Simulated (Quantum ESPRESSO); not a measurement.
# Energy mapping worked by hand: MnGa

Can a spin model with two couplings foretell the energy of a further order of MnGa?

Program: Quantum ESPRESSO 7.5. Level of theory: PBE; plane waves with GBRV 1.5 PBE potentials, no spin-orbit coupling. Results are calculated unless marked as measured.

**1. Set-up**

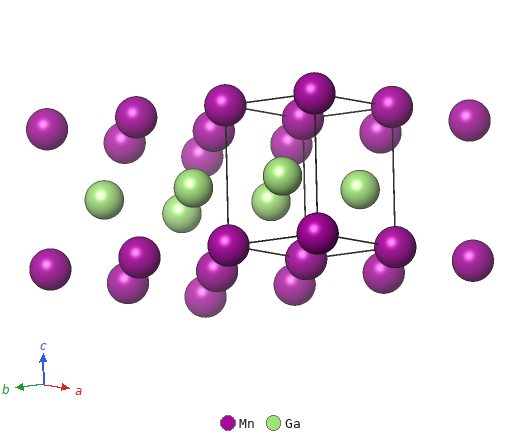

Start, viewed from a free direction; manganese purple, gallium green. 2×3×1 cells are drawn. Some periodic images of atoms are drawn too.

The cell comes from Materials Project 2023-11-01, a database of computed structures, and need not be the stable phase.

**2. The parallel order**

All energies count from this run.

ASE passes magmoms on as starting_magnetization. pw.x reads values of 1 or more as Bohr magnetons; where all are smaller, it reads them as fractions of the valence charge.

Contents of pw.py:

```python
from ase import Atoms
from ase.calculators.espresso import Espresso, EspressoProfile

atoms = Atoms(['Mn', 'Ga'],
    cell=[[2.7474043, 0.0, 0.0],
         [-1.37370215, 2.37932191, 0.0],
         [0.0, 0.0, 4.118838]],
    scaled_positions=[[0.0, 0.0, 0.0],
         [0.33333333, 0.66666667, 0.5]],
    pbc=True,
    magmoms=[3.5, 0.0])
input_data = {
    'control': {'calculation': 'scf', 'prefix': 'pwscf', 'outdir': './tmp', 'disk_io': 'nowf'},
    'system': {'ecutwfc': 40.0, 'ecutrho': 280.0, 'nbnd': 26, 'occupations': 'smearing', 'smearing': 'fd', 'degauss': 0.00999582, 'nspin': 2},
    'electrons': {'conv_thr': 4e-09, 'electron_maxstep': 150, 'mixing_beta': 0.3},
}
atoms.calc = Espresso(
    profile=EspressoProfile(command='mpirun -n 2 pw.x -nk 2', pseudo_dir='pseudo'),
    pseudopotentials={'Ga': 'ga_pbe_v1.4.uspp.F.UPF', 'Mn': 'mn_pbe_v1.5.uspp.F.UPF'},
    input_data=input_data,
    kpts=(12, 12, 12),
    koffset=(0, 0, 0))
energy = atoms.get_potential_energy(force_consistent=True)
print(f'free energy: {energy:.6f} eV')
print('site moments (muB):', atoms.get_magnetic_moments().round(3))
```

Launch:

```
$ OMP_NUM_THREADS=1 python3 pw.py > pw.log
```

Log:

```text
free energy: -8524.730930 eV
site moments (muB): [ 2.188 -0.081]
--- espresso.pwo ---
Program PWSCF v.7.5 starts
     [... lines left out ...]
     number of atoms/cell      =            2
     [... lines left out ...]
     number of electrons       =        34.00
     number of Kohn-Sham states=           26
     kinetic-energy cutoff     =      40.0000  Ry
     charge density cutoff     =     280.0000  Ry
     scf convergence threshold =      4.0E-09
     [... lines left out ...]
     12 Sym. Ops. (no inversion) found
     [... lines left out ...]
     number of k points=   133  Fermi-Dirac smearing, width (Ry)=  0.0100
     [... lines left out ...]
     iteration # 14     ecut=    40.00 Ry     beta= 0.30
     [... lines left out ...]
     Magnetic moment per site  (integrated on atomic sphere of radius R)
     atom   1 (R=0.390)  charge= 13.4975  magn=  2.1875
     atom   2 (R=0.390)  charge= 17.4443  magn= -0.0806
     [... lines left out ...]
     the Fermi energy is    16.0412 ev
!    total energy              =    -626.55622165 Ry
     estimated scf accuracy    <          7.9E-10 Ry
     smearing contrib. (-TS)   =      -0.00720790 Ry
     [... lines left out ...]
     total magnetization       =     2.09 Bohr mag/cell
     absolute magnetization    =     2.40 Bohr mag/cell
     convergence has been achieved in  14 iterations
   JOB DONE.
```

It took 29 s on 2 MPI ranks of Intel Xeon 6975P-C (Granite Rapids), shared host; peak memory 0.33 GiB; 57 s of CPU time.

Spin moment in the atom's sphere by atom:

```csv
atom,spin moment in the atom's sphere (μB)
Mn1,2.19
Ga2,-0.08
```

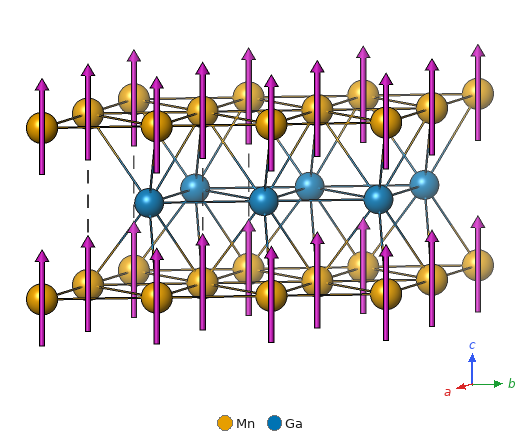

Spin moment in the atom's sphere as arrows, the longest 2.19 μB. Up and down stand for the sign. Arrows give size and sign along the axis of quantisation, drawn up and down the page. 2×3×1 cells are drawn. Some periodic images of atoms are drawn too.

Numbers from this step:

```yaml
smearing_term_ts: 0.09807 eV
magnetization: 2.091 μB
absolute_magnetization: 2.399 μB
final_state: ferromagnetic
```

**3. The orders used for the fit**

The other orders were run with the same settings, on meshes that hold the same points. Free energies are divided by the number of Mn atoms; q is in fractions of the reciprocal vectors of the first run's cell.

```csv
order,atoms,mesh,free energy (eV),eV per Mn,largest moment (μB)
F +,2,12×12×12,-8524.7317,-8524.7317,2.19
"AF q=(0,1/2,0) +-",4,12×6×12,-17049.4513,-8524.7256,2.38
"AF q=(0,0,1/2) +-",4,12×12×6,-17049.4532,-8524.7266,2.25
```

**4. Counting neighbours**

With E = −Σ J e_i·e_j over ordered pairs of unit vectors, turning a neighbour from parallel to opposed costs 2J a Mn atom. So an order lies 2 Σ n J over the parallel one, n being the opposed neighbours in each shell.

```csv
shell,distance (Å),neighbours,"opposed in AF q=(0,1/2,0) +-","opposed in AF q=(0,0,1/2) +-","opposed in AF q=(0,1/2,1/2) +-"
J1,2.75,6,4,0,4
J2,4.12,2,0,2,2
J3,4.76,6,4,0,4
```

Only J1 and J2 are kept.

**5. Solving**

```
2 × 4 × J1 = +6.0 meV    (AF q=(0,1/2,0) +-)
2 × 2 × J2 = +5.1 meV    (AF q=(0,0,1/2) +-)
J1 = +0.75 meV
J2 = +1.27 meV
```

**6. The test**

The couplings now give the orders that were left out:

```
2 × 4 × (+0.75) + 2 × 2 × (+1.27) = +11.1 meV    (AF q=(0,1/2,1/2) +-)
```

The runs themselves:

```csv
order,atoms,mesh,free energy (eV),eV per Mn,largest moment (μB),over the parallel order (meV),foretold (meV)
"AF q=(0,1/2,1/2) +-",4,12×6×12,-17049.3699,-8524.6849,2.23,+46.8,+11.1
```

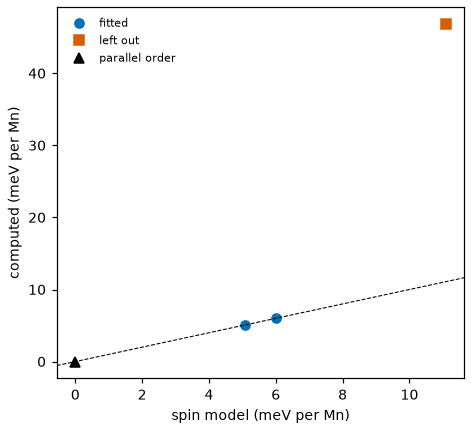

Computed energies of the orders against the model; the dashed line marks agreement.

**7. What came out**

```json
{
 "J1 (Mn–Mn at 2.75 Å)": "0.75 meV",
 "J2 (Mn–Mn at 4.12 Å)": "1.27 meV",
 "largest miss on the orders left out": "36 meV"
}
```

**Reading.** The model misses the order left out by 36 meV, 76 % of the largest energy difference, so it fails: these couplings alone don't describe the crystal. The largest moment changes by 8.1 % between the orders. Shells that were dropped are folded into the couplings or show in the miss. The smearing terms TS of the orders run from 98 to 129 meV a seeded atom, so the differences would change at a smaller width: an order with a larger TS is lowered more by the smearing. Energies are free energies at an electronic temperature of 1580 K, which lowers moments and differences where the moments are itinerant.

[Logs and program files are shortened in this print: banners, set-up blocks, solver, clock and traceback lines can be left out without a mark of their own.]

[Logs are printed without paths, hosts, clocks, repeated set-up lines and the standing remarks that a program may print on its own settings, such as how far it seeks lower states.]

[Hosts, paths, dates, database ids (printed as entryN), source tags and the programs' standing remarks are cut or masked in the printed files.]

[Where a cell is said to come from a database of computed structures, the database is the Materials Project.]
